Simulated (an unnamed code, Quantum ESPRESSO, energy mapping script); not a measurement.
## CrB2: do two plane-wave codes agree on exchange?

The same magnetic orders of CrB2 were run in two programs at one level. How far do energies, moments and couplings agree?

Calculated with Quantum ESPRESSO 7.5; PBE; plane waves, collinear spin, no spin–orbit coupling.

In doubt: warnings of the run leave room for a lower electronic state (unnamed code), so energies may not be the lowest and differences between runs may mislead.

**1. The structure**

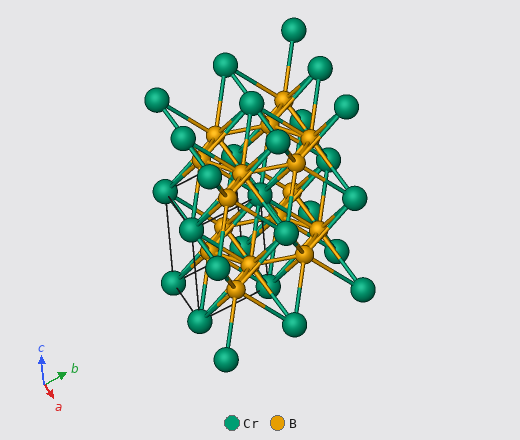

The cell as given, from a free direction (chromium teal, boron orange). 2×2×2 cells are drawn. Some periodic images of atoms are drawn too.

Structure file:

```cif
data_structure
_symmetry_space_group_name_H-M 'P 1'
_symmetry_Int_Tables_number 1
_cell_length_a 2.9700
_cell_length_b 2.9700
_cell_length_c 3.0700
_cell_angle_alpha 90.000
_cell_angle_beta 90.000
_cell_angle_gamma 120.000
_cell_volume 23.45
loop_
_atom_site_label
_atom_site_type_symbol
_atom_site_fract_x
_atom_site_fract_y
_atom_site_fract_z
_atom_site_occupancy
Cr1 Cr 0.00000 0.00000 0.00000 1
B2 B 0.33333 0.66667 0.50000 1
B3 B 0.66667 0.33333 0.50000 1
```

**2. The lowest order in Quantum ESPRESSO**

The potential files are SSSP's for PBE; pw.x takes the functional from them.

pw.in reads:

```
&control
  calculation = 'scf'
  prefix = 'pw'
  outdir = './tmp/'
  pseudo_dir = './pseudo/'
  verbosity = 'low'
/
&system
  ibrav = 0
  nat = 6
  ntyp = 3
  ecutwfc = 55
  ecutrho = 440
  nbnd = 31
  occupations = 'smearing'
  smearing = 'fd'
  degauss = 0.00734986
  nspin = 2
  starting_magnetization(1) = 0.1786
  starting_magnetization(2) = -0.1786
/
&electrons
  conv_thr = 1.5e-08
  electron_maxstep = 120
  mixing_beta = 0.3
  mixing_mode = 'plain'
/
ATOMIC_SPECIES
  Cr1 51.9961 Cr.upf
  Cr2 51.9961 Cr.upf
  B 10.8100 B.upf
CELL_PARAMETERS angstrom
  -2.97000000 0.00000000 0.00000000
  0.00000000 0.00000000 -3.07000000
  0.00000000 -5.14419090 0.00000000
ATOMIC_POSITIONS crystal
  Cr1 0.50000000 0.00000000 0.50000000
  Cr2 0.00000000 0.00000000 0.00000000
  B 0.50000000 0.50000000 0.16666667
  B 0.00000000 0.50000000 0.66666667
  B 0.00000000 0.50000000 0.33333333
  B 0.50000000 0.50000000 0.83333333
K_POINTS automatic
  12 12 7 0 0 0
```

Launch:

```
$ OMP_NUM_THREADS=1 mpirun -n 4 pw.x -nk 4 -in pw.in > pw.out
```

Numbers of over 12 decimals in the logs are rounded to 6 here.

The log of the run:

```text
Program PWSCF v.7.5 starts
[...]
unit-cell volume          =     316.5254 (a.u.)^3
     number of atoms/cell      =            6
[...]
number of electrons       =        40.00
     number of Kohn-Sham states=           31
     kinetic-energy cutoff     =      55.0000  Ry
     charge density cutoff     =     440.0000  Ry
     scf convergence threshold =      1.5E-08
[...]
hartree contribution      =      91.85599030 Ry
     xc contribution           =     -57.22920054 Ry
     ewald contribution        =    -272.73196794 Ry
     total magnetization       =    -0.00 Bohr mag/cell
     absolute magnetization    =     2.98 Bohr mag/cell
     convergence has been achieved in  15 iterations
=------------------------------------------------------------------------------=
   JOB DONE.
=------------------------------------------------------------------------------=
[key lines of the parts left out:]
!    total energy              =    -376.72196186 Ry
the Fermi energy is    16.5239 ev
```

**3. The same order in the unnamed code**

The unnamed code runs on its own PAW potentials.

input.yaml reads:

```yaml
crystal:
  lattice:
    - [-2.97, 0.0, 0.0]
    - [0.0, 0.0, -3.07]
    - [0.0, -5.144190898, 0.0]
  atoms:
    - { symbol: Cr, position: [0.5, 0.0, 0.5], spin: 2.5 }
    - { symbol: Cr, position: [0.0, 0.0, 0.0], spin: -2.5 }
    - { symbol: B, position: [0.500000001, 0.5, 0.166666666] }
    - { symbol: B, position: [0.0, 0.5, 0.666666666] }
    - { symbol: B, position: [0.0, 0.5, 0.333333334] }
    - { symbol: B, position: [0.499999999, 0.5, 0.833333334] }
magnetization:
  spin_polarized: true
kpoints:
  mp_grid: { grid: [12, 12, 7] }
hamiltonian:
  xc: pbe
scf:
  occupations: { method: fermi_dirac, width: 0.1 }
output:
  eigenvalues: true
```

Launch:

```
$ dft run input.yaml --threads 4 --pin off --max-ram 14336MiB --backend cpu --events-out ev --progress --plain --runs-dir out
```

The log of the run:

```text
Engine: dft, aarch64-unknown-linux-gnu
Pseudopotentials: kind: paw
Pseudopotential: Cr, paw, valence charge 14, recommended cutoff 420 eV (normal), Cr.paw
Pseudopotential: B, paw, valence charge 3, recommended cutoff 420 eV (normal), B.paw
Functional definition: PBE
  parameter kappa = 0.804
  parameter beta = 0.066725
  exchange = pbe_x(kappa = kappa, mu = beta*pi^2/3)
[...]
k-point 0 ↑: bands = [... 16 lower, 13.7131, 13.7447, 15.8462, 16.4574, 16.7613, 16.9230, 17.6354, 18.9378, ... 5 higher]
  k-point 1 ↑: bands = [... 16 lower, 13.5995, 13.8102, 15.8534, 16.6770, 16.7526, 16.8893, 17.4799, 18.5752, ... 5 higher]
  k-point 2 ↑: bands = [... 16 lower, 13.3548, 13.9837, 15.8700, 16.7324, 16.8059, 17.0850, 17.2268, 18.0058, ... 5 higher]
  k-point 195 ↓: bands = [... 16 lower, 12.0666, 12.1634, 16.1589, 16.8701, 17.3919, 18.2108, 18.8015, 18.8397, ... 5 higher]
[key lines of the parts left out:]
SCF converged after 11 iterations
Magnetization: 0.0000 μB (20.0000 up, 20.0000 down)
Free energy (F): -7381.320660 eV
Fermi energy:    16.525658 eV
```

Run time: 6.5 s. Hardware: 4 threads; peak memory 0.63 GiB; 24 s of CPU time.

**4. Side by side**

Energies from the parallel order of the same cell, in meV a magnetic atom:

| order | QE | unnamed code | difference | largest moment, QE (μB) | largest moment, the unnamed code (μB) |
| --- | --- | --- | --- | --- | --- |
| compensated +− in cell A | 3.27 | 7.63 | 4.37 | 1.33 | 1.27 |
| compensated +− in cell B | 20.57 | 27.36 | 6.80 | 1.38 | 1.31 |
| compensated +− in cell C | -45.47 | -45.53 | -0.06 | 1.29 | 1.24 |

Couplings fitted to these energies (E = −Σ J e·e over ordered pairs):

| pair | distance (Å) | J, QE (meV) | J, the unnamed code (meV) |
| --- | --- | --- | --- |
| Cr–Cr | 2.97 | -4.51 | -4.62 |
| Cr–Cr | 3.07 | 7.49 | 8.99 |

These orders cannot tell some unfitted shells from fitted ones: the value at 2.97 Å holds J(2.97) + J(5.14); other unfitted shells add to the values wholly or in part. No temperature is drawn.

Adding the shell at 4.27 Å gives -3.9, 10 and -0.88 meV, an exact solve that tests nothing.

Limits of this fit: it misses the energies by up to 9.4 meV, so no temperature is drawn; one more shell would shift couplings by over a fifth of the largest.

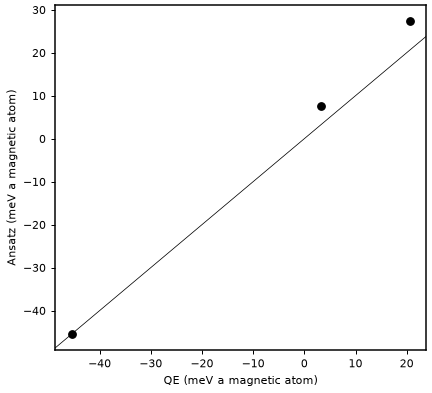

Energies of the orders in the two programs; the line marks agreement.

**5. Summary of results**

| Item | Value |
| --- | --- |
| largest difference in energy | 6.80 meV |
| scale of the energies | 45.5 meV |
| CPU time of the finished orders, the unnamed code | 5.6 min |

In words: The programs differ by 6.80 meV at most, 15 % of the largest energy, and rank the opposed orders alike. The lowest order is compensated +− in cell C in both. Program and potentials change together here, so the difference cannot be laid on either alone. Moments are counted in each program's own spheres or projectors. The fits miss the energies by up to 9.4 and 8.6 meV, so couplings that add less than that to an energy are not resolved.

[Logs and program files are shortened in this print: banners, set-up blocks, solver, clock and traceback lines can be left out without a mark of their own.]

[Logs are printed without paths, hosts, clocks, repeated set-up lines and the standing remarks that a program may print on its own settings, such as how far it seeks lower states.]

[Hosts, paths, dates, database ids (printed as entryN), source tags and the programs' standing remarks are cut or masked in the printed files.]

[Where a cell is said to come from a database of computed structures, the database is the Materials Project.]
